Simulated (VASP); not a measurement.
## MnO2: energy above the fitted minimum against volume, fitted and tested on a withheld row

System: MnO2, 2 Mn and 4 O in the cell, space group P4_2/mnm. From the study “A VASP study of MnO2 (PBE + U): structure first, properties next”.

Method: Birch-Murnaghan fit, PBE, DFT+U (Mn d 1 eV); plane waves and PAW (VASP 6.6.1). Semilocal functionals usually underestimate gaps. Only the typed magnetic starts were tried, so the magnetic ground state may differ and with it the other results. Only ferromagnetic starts were used, while the crystal orders antiferromagnetically, so what depends on the order belongs to another state. No search among competing phases was made, and a listed structure need not be the one stable at ambient conditions. All values are for a static lattice at zero temperature.

Computed values, one withheld:

| volume (Å³/atom) | energy above the fitted minimum (eV/atom) |
| --- | --- |
| 8.9891 | 0.02963 |
| 9.1804 | 0.01308 |
| 9.3716 | 0.00345 |
| 9.5629 | 0.00002 |
| 9.7541 | ? |
| 9.9454 | 0.00918 |
| 10.137 | 0.02062 |

Q: Choose a law, fit it, and give the withheld energy above the fitted minimum (volume = 9.7541 Å³/atom).

**Law.** Energy against volume follows the Birch–Murnaghan form, which is a polynomial in the Eulerian strain: third order, a cubic in t = (V/9.5629)^(−2/3) − 1. In symbols, E = c0 + c1 t + c2 t² + c3 t³, with energy above the fitted minimum in eV/atom.

**Fit.** Least squares on 6 rows gives c0 = 3.0428e-5, c1 = 0.0415392, c2 = 15.472 and c3 = 5.52672.

| volume (Å³/atom) | t | computed | fit | computed − fit |
| --- | --- | --- | --- | --- |
| 8.9891 | 0.042115 | 0.02963 | 0.029635 | -0.000005 |
| 9.1804 | 0.027587 | 0.01308 | 0.013067 | 0.000013 |
| 9.3716 | 0.013563 | 0.00345 | 0.003454 | -0.000004 |
| 9.5629 | 0 | 0.00002 | 0.000030 | -0.000010 |
| 9.9454 | -0.025807 | 0.00918 | 0.009168 | 0.000012 |
| 10.137 | -0.038122 | 0.02062 | 0.020626 | -0.000006 |

The slope vanishes at t = -0.001343, so the minimum lies at V = 9.5629 × (1 + t)^(−3/2) = 9.582 Å³/atom. There B = V d²E/dV² = (4/9)(1 + t)² (d²E/dt²) / V = 229 GPa.

**Prediction.** At volume = 9.7541 Å³/atom, t = -0.013111, so the law predicts 0.002133 eV/atom. The computed value is 0.00213 eV/atom, within one unit of its last digit of the prediction. The row lies between fitted rows, so this is an interpolation. The miss is of the size of the rounding of the printed values.

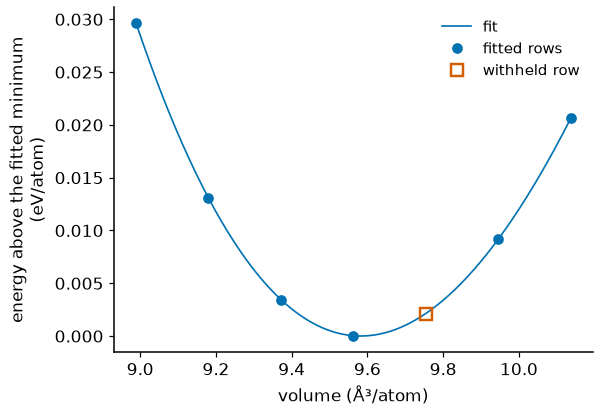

The rows, the fitted law and the withheld row.

[Hosts, paths, dates, database ids (printed as entryN), source tags and the programs' standing remarks are cut or masked in the printed files.]

[A measured line is paired with the nearest computed mode of its activity, which favours agreement.]

[In band tables of VASP the shares of atoms and orbitals are scaled to a sum of 1 inside the atoms' spheres.]
